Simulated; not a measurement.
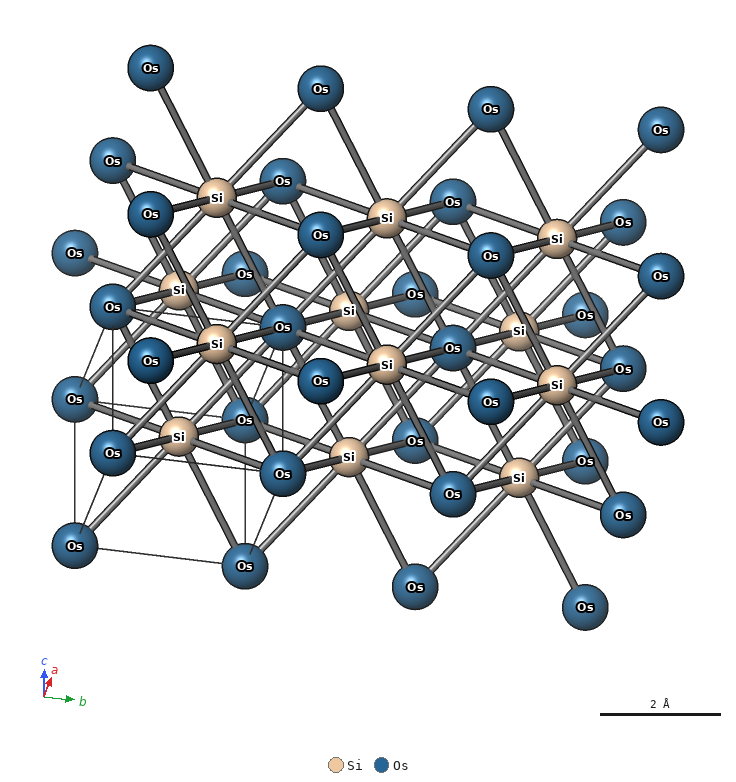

**Figure 1.** The structure as given in the input (ball-and-stick view of the cell of the calculation, repeated 2 × 3 × 2, seen at an oblique angle). An atom can appear more than once, as a periodic image. Near neighbours in the periodic cell (some may lie outside the picture): Si has 8 Os at 2.52 Å; Os has 8 Si at 2.52 Å.

**Phonon calculation of OsSi (part 1 of 2)**

OsSi (Pm-3m, 2 atoms in the cell), computed with DFT, PBEsol, all-electron LAPW, scalar-relativistic; harmonic phonons by finite displacements, no spin polarisation.

The structure derives from a Materials Project entry. Its volume is 0.97 times that of the source entry. It belongs to a series of runs on one base structure; here: volume scaled by 0.970.

### Log
```
LAPW: plane waves up to 8.616 Å⁻¹, error target 1.0e-3 eV per atom; small_component_spin mean_spin; Si in spheres of 1.080 Å, 12 of its electrons in bands, Dirac shells []; Os in spheres of 1.360 Å, 40 of its electrons in bands, Dirac shells [] (how accurate: hamiltonian.pseudopotentials.lapw.basis_error, Limitations)
Engine: dft, aarch64-unknown-linux-gnu
Pseudopotentials: kind: all_electron
Pseudopotential: Si, LAPW, valence charge 12, lapw/all_electron/scalar/gaussian/Si, Koelling and Harmon's equation, gaussian nucleus
Pseudopotential: Os, LAPW, valence charge 40, lapw/all_electron/scalar/gaussian/Os, Koelling and Harmon's equation, gaussian nucleus
Functional definition: PBEsol
  exchange = pbesol_x
  correlation = pbesol_c
Crystal: 4 atoms, lattice volume = 49.028 Å³
Basis set: ecut = 282.8034421675477 eV, 507 PW (Γ), exchange–correlation at level 2
Bands: 64, of which v1, the nominal top of the filled ones, is band 52 counted from 1 (51 counted from 0)
Symmetry: 32 space group operations
k-points: 112 of 864
Non-local potential: Si, projectors of the file, none
Non-local potential: Os, projectors of the file, none
Initial density: superposition of atomic densities (chi_scale 0.1, normalization cell, long waves kept (reshape's long-wave potential 0.00 eV rms))
Initial wavefunctions: plane waves of lowest kinetic energy (no species holds an atomic orbital)
Functional: x = pbesol(κ = 0.804, μ = 0.12345679012345678), c = pbesol(β = 0.046)
iter 1 solved again at ethr=1.84e-4 eV; its pass at ethr=1.00e-1 eV (dr2=1.91e-1 eV) is discarded
SCF iter   1: F=—  HF=-954342.668430 eV  |F-HF|=—  |Δ(HF+E_count)|=         —  Δρ=2.60e-2  dr2=1.91e-1  ethr=1.84e-4  ⟨swp⟩=2.9  Hψ=46233  notcnv=0
preconditioner: auto → Kerker (q_TF=auto, 3.093 Å⁻¹)  [metal: Δε(μ)=0.014 eV  Ē_g=11.892 eV  σ=0.100 eV  W_gap=0.03  n_scr=28 (ndim 8)  ℏωp=26.0 eV  f_vac=0.000  D(μ)=0.82/eV (n_scr^D=2)]
SCF iter   2: F=—  HF=-954342.498807 eV  |F-HF|=—  |Δ(HF+E_count)|=   1.70e-1  Δρ=1.94e-2  dr2=2.21e-1  ethr=1.84e-4  ⟨swp⟩=2.0  Hψ=20111  notcnv=0  defer=1
SCF iter   3: F=—  HF=-954342.428909 eV  |F-HF|=—  |Δ(HF+E_count)|=   6.99e-2  Δρ=9.68e-3  dr2=3.70e-2  ethr=1.84e-4  ⟨swp⟩=2.0  Hψ=20685  notcnv=0
SCF iter   4: F=—  HF=-954342.409888 eV  |F-HF|=—  |Δ(HF+E_count)|=   1.90e-2  Δρ=4.19e-3  dr2=1.06e-2  ethr=3.55e-5  ⟨swp⟩=2.0  Hψ=20080  notcnv=0
iter 5 solved again at ethr=3.77e-7 eV; its pass at ethr=1.02e-5 eV (dr2=3.92e-4 eV) is discarded
SCF iter   5: F=—  HF=-954342.409323 eV  |F-HF|=—  |Δ(HF+E_count)|=         —  Δρ=7.73e-4  dr2=3.91e-4  ethr=3.77e-7  ⟨swp⟩=2.0  Hψ=34562  notcnv=0
the basis was enlarged: its passes take 819.0 KiB over the memory plan, 1 of 1 planned eigensolver slots
SCF iter   6: F=—  HF=-954342.408773 eV  |F-HF|=—  |Δ(HF+E_count)|=   5.50e-4  Δρ=3.87e-4  dr2=6.57e-5  ethr=3.76e-7  ⟨swp⟩=2.0  Hψ=20081  notcnv=0
SCF iter   7: F=—  HF=-954342.408749 eV  |F-HF|=—  |Δ(HF+E_count)|=   2.33e-5  Δρ=2.04e-4  dr2=2.03e-5  ethr=6.32e-8  ⟨swp⟩=2.0  Hψ=20081  notcnv=0
SCF iter   8: F=—  HF=-954342.408747 eV  |F-HF|=—  |Δ(HF+E_count)|=   2.67e-6  Δρ=4.04e-5  dr2=5.89e-7  ethr=1.95e-8  ⟨swp⟩=2.0  Hψ=20081  notcnv=0
SCF iter   9: F=—  HF=-954342.408747 eV  |F-HF|=—  |Δ(HF+E_count)|=   5.67e-8  Δρ=1.19e-5  dr2=6.79e-8  ethr=5.67e-10  ⟨swp⟩=2.0  Hψ=20081  notcnv=0
SCF iter  10: F=—  HF=-954342.408747 eV  |F-HF|=—  |Δ(HF+E_count)|=   7.22e-9  Δρ=2.82e-6  dr2=4.06e-9  ethr=6.53e-11  ⟨swp⟩=2.0  Hψ=20083  notcnv=0
SCF iter  11: F=-954342.408747 eV  HF=-954342.408747 eV  |F-HF|=5.82e-10  |Δ(HF+E_count)|=   2.10e-9  Δρ=5.68e-7  dr2=1.04e-10  ethr=9.67e-12 (applied; sched 3.90e-12)  ⟨swp⟩=2.0  Hψ=20081  notcnv=0
SCF 1 converged in 11 iterations: F = -954342.408747 eV  dr2 = 1.04e-10
phonons: the bands overlap, so this run is a metal and interpolates without the dipole-dipole term. If the crystal is really an insulator or semiconductor, its LO-TO splitting is missing
Symmetry: 2 space group operations
k-points: 242 of 864 (time reversal used)
Initial density: handed on by an earlier stage of this run
Initial wavefunctions: plane waves of lowest kinetic energy (no species holds an atomic orbital; no wavefunctions were taken with the density)
iter 1 solved again at ethr=1.91e-6 eV; its pass at ethr=1.00e-1 eV (dr2=1.99e-3 eV) is discarded
SCF iter   1: F=—  HF=-954342.408677 eV  |F-HF|=—  |Δ(HF+E_count)|=         —  Δρ=1.10e-3  dr2=1.99e-3  ethr=1.91e-6  ⟨swp⟩=4.1  Hψ=111823  notcnv=0
preconditioner: auto → Kerker (q_TF=auto, 3.093 Å⁻¹)  [metal: Δε(μ)=0.015 eV  Ē_g=11.825 eV  σ=0.100 eV  W_gap=0.04  n_scr=28 (ndim 8)  ℏωp=26.0 eV  f_vac=0.000  D(μ)=0.86/eV (n_scr^D=2)]
SCF iter   2: F=—  HF=-954342.408421 eV  |F-HF|=—  |Δ(HF+E_count)|=   2.56e-4  Δρ=7.32e-4  dr2=9.51e-4  ethr=1.91e-6  ⟨swp⟩=2.0  Hψ=43384  notcnv=0
iter 3 solved again at ethr=6.22e-8 eV; its pass at ethr=9.14e-7 eV (dr2=6.47e-5 eV) is discarded
SCF iter   3: F=—  HF=-954342.408213 eV  |F-HF|=—  |Δ(HF+E_count)|=   2.08e-4  Δρ=1.70e-4  dr2=6.45e-5  ethr=6.22e-8  ⟨swp⟩=2.0  Hψ=74669  notcnv=0
SCF iter   4: F=—  HF=-954342.408201 eV  |F-HF|=—  |Δ(HF+E_count)|=   1.13e-5  Δρ=5.51e-5  dr2=2.55e-6  ethr=6.20e-8  ⟨swp⟩=2.3  Hψ=43459  notcnv=0
SCF iter   5: F=—  HF=-954342.408200 eV  |F-HF|=—  |Δ(HF+E_count)|=   1.64e-6  Δρ=3.12e-5  dr2=7.79e-7  ethr=2.45e-9  ⟨swp⟩=2.0  Hψ=43384  notcnv=0
SCF iter   6: F=—  HF=-954342.408199 eV  |F-HF|=—  |Δ(HF+E_count)|=   3.04e-7  Δρ=1.51e-5  dr2=1.31e-7  ethr=7.49e-10  ⟨swp⟩=2.0  Hψ=43384  notcnv=0
SCF iter   7: F=—  HF=-954342.408199 eV  |F-HF|=—  |Δ(HF+E_count)|=   1.62e-8  Δρ=7.43e-6  dr2=4.48e-8  ethr=1.26e-10  ⟨swp⟩=2.0  Hψ=43384  notcnv=0
SCF iter   8: F=—  HF=-954342.408199 eV  |F-HF|=—  |Δ(HF+E_count)|=   1.97e-8  Δρ=2.25e-6  dr2=3.40e-9  ethr=4.31e-11  ⟨swp⟩=2.0  Hψ=43384  notcnv=0
SCF iter   9: F=-954342.408199 eV  HF=-954342.408199 eV  |F-HF|=4.66e-10  |Δ(HF+E_count)|=  1.16e-10  Δρ=9.21e-7  dr2=3.48e-10  ethr=9.67e-12 (applied; sched 3.27e-12)  ⟨swp⟩=2.0  Hψ=43384  notcnv=0
SCF 2 converged in 9 iterations: F = -954342.408199 eV  dr2 = 3.48e-10
iter 1 solved again at ethr=4.03e-7 eV; its pass at ethr=1.00e-1 eV (dr2=4.19e-4 eV) is discarded
SCF iter   1: F=—  HF=-954342.408319 eV  |F-HF|=—  |Δ(HF+E_count)|=         —  Δρ=7.15e-4  dr2=4.16e-4  ethr=4.03e-7  ⟨swp⟩=4.5  Hψ=120674  notcnv=0
SCF iter   2: F=—  HF=-954342.408230 eV  |F-HF|=—  |Δ(HF+E_count)|=   8.89e-5  Δρ=4.69e-4  dr2=1.84e-4  ethr=4.00e-7  ⟨swp⟩=2.0  Hψ=43384  notcnv=0
SCF iter   3: F=—  HF=-954342.408171 eV  |F-HF|=—  |Δ(HF+E_count)|=   5.88e-5  Δρ=1.55e-4  dr2=3.50e-5  ethr=1.77e-7  ⟨swp⟩=2.0  Hψ=43387  notcnv=0
SCF iter   4: F=—  HF=-954342.408165 eV  |F-HF|=—  |Δ(HF+E_count)|=   5.63e-6  Δρ=8.71e-5  dr2=5.76e-6  ethr=3.37e-8  ⟨swp⟩=2.0  Hψ=43384  notcnv=0
SCF iter   5: F=—  HF=-954342.408162 eV  |F-HF|=—  |Δ(HF+E_count)|=   3.44e-6  Δρ=3.29e-5  dr2=6.60e-7  ethr=5.54e-9  ⟨swp⟩=2.0  Hψ=43384  notcnv=0
SCF iter   6: F=—  HF=-954342.408162 eV  |F-HF|=—  |Δ(HF+E_count)|=   4.36e-7  Δρ=1.12e-5  dr2=1.67e-7  ethr=6.34e-10  ⟨swp⟩=2.0  Hψ=43384  notcnv=0
SCF iter   7: F=—  HF=-954342.408161 eV  |F-HF|=—  |Δ(HF+E_count)|=   4.92e-8  Δρ=6.25e-6  dr2=9.89e-8  ethr=1.61e-10  ⟨swp⟩=2.0  Hψ=43384  notcnv=0
SCF iter   8: F=—  HF=-954342.408161 eV  |F-HF|=—  |Δ(HF+E_count)|=   3.31e-8  Δρ=3.01e-6  dr2=2.35e-8  ethr=9.51e-11  ⟨swp⟩=2.0  Hψ=43384  notcnv=0
iter 9 solved again at ethr=1.50e-12 eV; its pass at ethr=2.26e-11 eV (dr2=1.56e-9 eV) is discarded
SCF iter   9: F=—  HF=-954342.408161 eV  |F-HF|=—  |Δ(HF+E_count)|=   4.42e-9  Δρ=1.82e-6  dr2=1.56e-9  ethr=7.00e-12 (applied; sched 1.50e-12)  ⟨swp⟩=2.0  Hψ=74668  notcnv=0
SCF iter  10: F=-954342.408161 eV  HF=-954342.408161 eV  |F-HF|=4.66e-10  |Δ(HF+E_count)|=   1.28e-9  Δρ=1.05e-6  dr2=3.12e-10  ethr=9.67e-12 (applied; sched 1.50e-12)  ⟨swp⟩=2.0  Hψ=43384  notcnv=0
SCF 3 converged in 10 iterations: F = -954342.408161 eV  dr2 = 3.12e-10
Basis set: ecut = 282.8034421675477 eV, 519 PW (Γ), FFT grids on a1, a2, a2+a3, exchange–correlation at level 2
iter 1 solved again at ethr=1.84e-4 eV; its pass at ethr=1.00e-1 eV (dr2=1.91e-1 eV) is discarded
SCF iter   1: F=—  HF=-954342.668431 eV  |F-HF|=—  |Δ(HF+E_count)|=         —  Δρ=2.60e-2  dr2=1.91e-1  ethr=1.84e-4  ⟨swp⟩=3.0  Hψ=46163  notcnv=0
preconditioner: auto → Kerker (q_TF=auto, 3.093 Å⁻¹)  [metal: Δε(μ)=0.014 eV  Ē_g=11.915 eV  σ=0.100 eV  W_gap=0.03  n_scr=30 (ndim 8)  ℏωp=26.0 eV  f_vac=0.000  D(μ)=0.82/eV (n_scr^D=4)]
SCF iter   2: F=—  HF=-954342.498809 eV  |F-HF|=—  |Δ(HF+E_count)|=   1.70e-1  Δρ=1.94e-2  dr2=2.21e-1  ethr=1.84e-4  ⟨swp⟩=2.0  Hψ=20117  notcnv=0
SCF iter   3: F=—  HF=-954342.428910 eV  |F-HF|=—  |Δ(HF+E_count)|=   6.99e-2  Δρ=9.68e-3  dr2=3.70e-2  ethr=1.84e-4  ⟨swp⟩=2.0  Hψ=20669  notcnv=0
SCF iter   4: F=—  HF=-954342.409888 eV  |F-HF|=—  |Δ(HF+E_count)|=   1.90e-2  Δρ=4.19e-3  dr2=1.06e-2  ethr=3.55e-5  ⟨swp⟩=2.0  Hψ=20076  notcnv=0
iter 5 solved again at ethr=3.77e-7 eV; its pass at ethr=1.02e-5 eV (dr2=3.93e-4 eV) is discarded
SCF iter   5: F=—  HF=-954342.409323 eV  |F-HF|=—  |Δ(HF+E_count)|=         —  Δρ=7.73e-4  dr2=3.92e-4  ethr=3.77e-7  ⟨swp⟩=2.0  Hψ=34551  notcnv=0
the basis was enlarged: its passes take 819.0 KiB over the memory plan, 1 of 1 planned eigensolver slots
SCF iter   6: F=—  HF=-954342.408773 eV  |F-HF|=—  |Δ(HF+E_count)|=   5.50e-4  Δρ=3.87e-4  dr2=6.57e-5  ethr=3.76e-7  ⟨swp⟩=2.0  Hψ=20078  notcnv=0
SCF iter   7: F=—  HF=-954342.408749 eV  |F-HF|=—  |Δ(HF+E_count)|=   2.33e-5  Δρ=2.04e-4  dr2=2.03e-5  ethr=6.32e-8  ⟨swp⟩=2.0  Hψ=20075  notcnv=0
SCF iter   8: F=—  HF=-954342.408747 eV  |F-HF|=—  |Δ(HF+E_count)|=   2.67e-6  Δρ=4.05e-5  dr2=5.90e-7  ethr=1.95e-8  ⟨swp⟩=2.0  Hψ=20075  notcnv=0
SCF iter   9: F=—  HF=-954342.408747 eV  |F-HF|=—  |Δ(HF+E_count)|=   5.56e-8  Δρ=1.19e-5  dr2=6.78e-8  ethr=5.67e-10  ⟨swp⟩=2.0  Hψ=20075  notcnv=0
SCF iter  10: F=—  HF=-954342.408747 eV  |F-HF|=—  |Δ(HF+E_count)|=   5.70e-9  Δρ=2.82e-6  dr2=4.07e-9  ethr=6.52e-11  ⟨swp⟩=2.0  Hψ=20075  notcnv=0
SCF iter  11: F=-954342.408747 eV  HF=-954342.408747 eV  |F-HF|=3.49e-10  |Δ(HF+E_count)|=   1.51e-9  Δρ=5.66e-7  dr2=1.02e-10  ethr=9.67e-12 (applied; sched 3.91e-12)  ⟨swp⟩=2.0  Hψ=20075  notcnv=0
SCF 4 converged in 11 iterations: F = -954342.408747 eV  dr2 = 1.02e-10
k-points: 260 of 864 (time reversal used)
iter 1 solved again at ethr=1.39e-6 eV; its pass at ethr=1.00e-1 eV (dr2=1.44e-3 eV) is discarded
SCF iter   1: F=—  HF=-954342.408468 eV  |F-HF|=—  |Δ(HF+E_count)|=         —  Δρ=1.11e-3  dr2=1.44e-3  ethr=1.39e-6  ⟨swp⟩=4.1  Hψ=121293  notcnv=0
preconditioner: auto → Kerker (q_TF=auto, 3.093 Å⁻¹)  [metal: Δε(μ)=0.015 eV  Ē_g=11.848 eV  σ=0.100 eV  W_gap=0.04  n_scr=30 (ndim 8)  ℏωp=26.0 eV  f_vac=0.000  D(μ)=0.86/eV (n_scr^D=4)]
SCF iter   2: F=—  HF=-954342.408217 eV  |F-HF|=—  |Δ(HF+E_count)|=   2.51e-4  Δρ=7.41e-4  dr2=6.75e-4  ethr=1.38e-6  ⟨swp⟩=2.0  Hψ=46610  notcnv=0
iter 3 solved again at ethr=4.44e-8 eV; its pass at ethr=6.49e-7 eV (dr2=4.62e-5 eV) is discarded
SCF iter   3: F=—  HF=-954342.408016 eV  |F-HF|=—  |Δ(HF+E_count)|=   2.01e-4  Δρ=1.78e-4  dr2=4.60e-5  ethr=4.44e-8  ⟨swp⟩=2.0  Hψ=80225  notcnv=0
SCF iter   4: F=—  HF=-954342.408005 eV  |F-HF|=—  |Δ(HF+E_count)|=   1.05e-5  Δρ=7.86e-5  dr2=6.65e-6  ethr=4.43e-8  ⟨swp⟩=2.7  Hψ=46870  notcnv=0
SCF iter   5: F=—  HF=-954342.408002 eV  |F-HF|=—  |Δ(HF+E_count)|=   2.73e-6  Δρ=3.39e-5  dr2=7.10e-7  ethr=6.39e-9  ⟨swp⟩=2.0  Hψ=46610  notcnv=0
SCF iter   6: F=—  HF=-954342.408002 eV  |F-HF|=—  |Δ(HF+E_count)|=   1.88e-7  Δρ=1.62e-5  dr2=1.30e-7  ethr=6.83e-10  ⟨swp⟩=2.0  Hψ=46610  notcnv=0
SCF iter   7: F=—  HF=-954342.408002 eV  |F-HF|=—  |Δ(HF+E_count)|=   1.61e-8  Δρ=6.98e-6  dr2=3.17e-8  ethr=1.25e-10  ⟨swp⟩=2.0  Hψ=46610  notcnv=0
SCF iter   8: F=—  HF=-954342.408002 eV  |F-HF|=—  |Δ(HF+E_count)|=   2.03e-8  Δρ=1.70e-6  dr2=1.61e-9  ethr=3.04e-11  ⟨swp⟩=2.0  Hψ=46612  notcnv=0
SCF iter   9: F=-954342.408002 eV  HF=-954342.408002 eV  |F-HF|=1.16e-9  |Δ(HF+E_count)|=  1.16e-10  Δρ=8.80e-7  dr2=2.59e-10  ethr=9.67e-12 (applied; sched 1.55e-12)  ⟨swp⟩=2.0  Hψ=46610  notcnv=0
SCF 5 converged in 9 iterations: F = -954342.408002 eV  dr2 = 2.59e-10
iter 1 solved again at ethr=7.92e-7 eV; its pass at ethr=1.00e-1 eV (dr2=8.24e-4 eV) is discarded
SCF iter   1: F=—  HF=-954342.408621 eV  |F-HF|=—  |Δ(HF+E_count)|=         —  Δρ=8.85e-4  dr2=8.22e-4  ethr=7.92e-7  ⟨swp⟩=4.2  Hψ=126353  notcnv=0
SCF iter   2: F=—  HF=-954342.408467 eV  |F-HF|=—  |Δ(HF+E_count)|=   1.54e-4  Δρ=5.80e-4  dr2=3.69e-4  ethr=7.90e-7  ⟨swp⟩=2.0  Hψ=46610  notcnv=0
iter 3 solved again at ethr=2.78e-8 eV; its pass at ethr=3.55e-7 eV (dr2=2.90e-5 eV) is discarded
SCF iter   3: F=—  HF=-954342.408355 eV  |F-HF|=—  |Δ(HF+E_count)|=   1.12e-4  Δρ=1.46e-4  dr2=2.89e-5  ethr=2.78e-8  ⟨swp⟩=2.0  Hψ=80228  notcnv=0
SCF iter   4: F=—  HF=-954342.408348 eV  |F-HF|=—  |Δ(HF+E_count)|=   7.73e-6  Δρ=3.05e-5  dr2=3.78e-7  ethr=2.78e-8  ⟨swp⟩=2.8  Hψ=46933  notcnv=0
SCF iter   5: F=—  HF=-954342.408347 eV  |F-HF|=—  |Δ(HF+E_count)|=   8.64e-7  Δρ=1.99e-5  dr2=2.16e-7  ethr=3.63e-10  ⟨swp⟩=2.4  Hψ=46889  notcnv=0
SCF iter   6: F=—  HF=-954342.408346 eV  |F-HF|=—  |Δ(HF+E_count)|=   1.76e-7  Δρ=1.13e-5  dr2=6.82e-8  ethr=2.08e-10  ⟨swp⟩=2.0  Hψ=46610  notcnv=0
SCF iter   7: F=—  HF=-954342.408346 eV  |F-HF|=—  |Δ(HF+E_count)|=   1.40e-8  Δρ=2.69e-6  dr2=4.99e-9  ethr=6.55e-11  ⟨swp⟩=2.0  Hψ=46615  notcnv=0
SCF iter   8: F=-954342.408346 eV  HF=-954342.408346 eV  |F-HF|=3.49e-10  |Δ(HF+E_count)|=   4.54e-9  Δρ=5.97e-7  dr2=1.86e-10  ethr=9.67e-12 (applied; sched 4.80e-12)  ⟨swp⟩=2.0  Hψ=46610  notcnv=0
SCF 6 converged in 8 iterations: F = -954342.408346 eV  dr2 = 1.86e-10
Basis set: ecut = 282.8034421675477 eV, 531 PW (Γ), FFT grids on a1, a2, 2a1−a2+a3, exchange–correlation at level 2
Symmetry: 96 space group operations
k-points: 44 of 864
iter 1 solved again at ethr=1.84e-4 eV; its pass at ethr=1.00e-1 eV (dr2=1.91e-1 eV) is discarded
```

Time and hardware: the PBEsol phonon run behind this needed 40 min of wall time on one thread of Arm Neoverse V2, with a peak memory of 2 GiB. The command was `dft run input.yaml --threads 1 --pin off --max-ram 3072MiB --backend cpu --events-out ev --progress --plain --runs-dir out`. The host was shared with other jobs. The program was a development build.
